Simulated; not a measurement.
**TaSi₂ with one H guest: a line through an energy map**

Computed with an electronic-structure code (DFT PBE, scalar-relativistic, plane waves, PAW, unless a step's input says otherwise).

## Step 1: The system as given

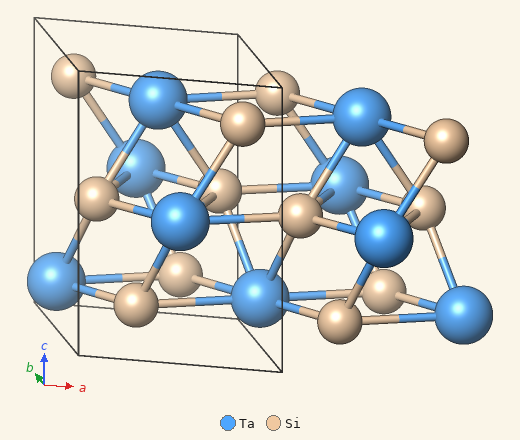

Start, viewed slightly off an axis; tantalum blue, silicon light orange. 2×1×1 cells are drawn. Atoms on the faces are drawn again on the opposite ones.

As a file:

```cif
data_structure
_symmetry_space_group_name_H-M 'P6_222'
_symmetry_Int_Tables_number 180
_cell_length_a 4.8051
_cell_length_b 4.8051
_cell_length_c 6.5989
_cell_angle_alpha 90.000
_cell_angle_beta 90.000
_cell_angle_gamma 120.000
_cell_volume 131.95
loop_
_atom_site_label
_atom_site_type_symbol
_atom_site_symmetry_multiplicity
_atom_site_Wyckoff_symbol
_atom_site_fract_x
_atom_site_fract_y
_atom_site_fract_z
_atom_site_occupancy
Ta1 Ta 3 d 0.50000 0.00000 0.50000 1
Si1 Si 6 j 0.15892 0.31784 0.50000 1
```

This cell was relaxed beforehand with the same method: volume 14.66 Å³/atom, gap on the mesh none (metal).

## Step 2: What is varied

Atoms count from 1 in the order of the input.

A guest moved over a lattice plane through the rigid host; the plane is (1 0 1) of the conventional cell, through Si7.

First coordinate, place of H10 along a1: 6 values from 0.000 to 0.833, periodic. Second coordinate, place of H10 along a2: 6 values from 0.000 to 0.833, periodic.

Nothing else is relaxed (host rigid, guest held in the plane). Points are written as (first, second).

The two vectors of the plane (Å): (-2.403, -4.161, 6.599); (2.403, -4.161, 0.000).

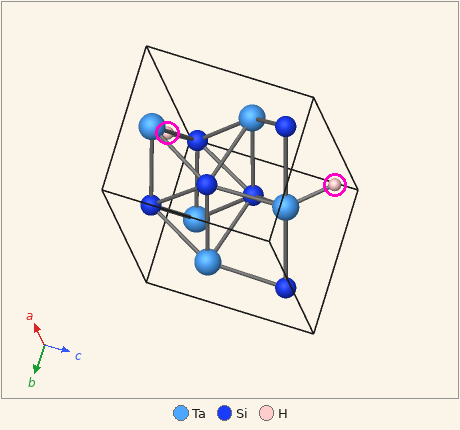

The geometry at (3/6, 0/6) of the map's two axes. Rings mark the moved atoms.

## Step 3: Grid point (3/6, 0/6) of the map's two axes

Input file input.yaml:

```yaml
crystal:
  lattice:
    - [4.8051009206, 0.0, 0.0]
    - [-2.4025504603, 4.161339465, 0.0]
    - [0.0, 0.0, 6.5988658849]
  atoms:
    - { symbol: Ta, position: [0.5, 0.0, 0.5] }
    - { symbol: Ta, position: [0.5, 0.5, 0.8333333333] }
    - { symbol: Ta, position: [0.0, 0.5, 0.1666666667] }
    - { symbol: Si, position: [0.1589199921, 0.3178399842, 0.5] }
    - { symbol: Si, position: [0.8410800079, 0.1589199921, 0.8333333333] }
    - { symbol: Si, position: [0.6821600158, 0.8410800079, 0.1666666667] }
    - { symbol: Si, position: [0.8410800079, 0.6821600158, 0.5] }
    - { symbol: Si, position: [0.1589199921, 0.8410800079, 0.8333333333] }
    - { symbol: Si, position: [0.3178399842, 0.1589199921, 0.1666666667] }
    - { symbol: H, position: [0.3410800079, 0.1821600158, 1.0] }
basis:
  ecutwfc: 420
kpoints:
  mp_grid: { grid: [9, 9, 6] }
hamiltonian:
  xc: pbe
scf:
  occupations: { method: gaussian, width: 0.15 }
output:
  forces: true
  stress: true
  eigenvalues: true
  write_density: true
  write_potential: true
  elf: true
  volumetric_format: npy
```

On the command line:

```sh
> dft run input.yaml --threads 4 --pin off --max-ram 8192MiB --backend cpu --events-out ev --progress --plain --runs-dir out
```

Q: Estimate wall time and peak memory on 4 threads of Arm Neoverse V2, shared host.

About 38 s, with a peak of 1.1 GiB.
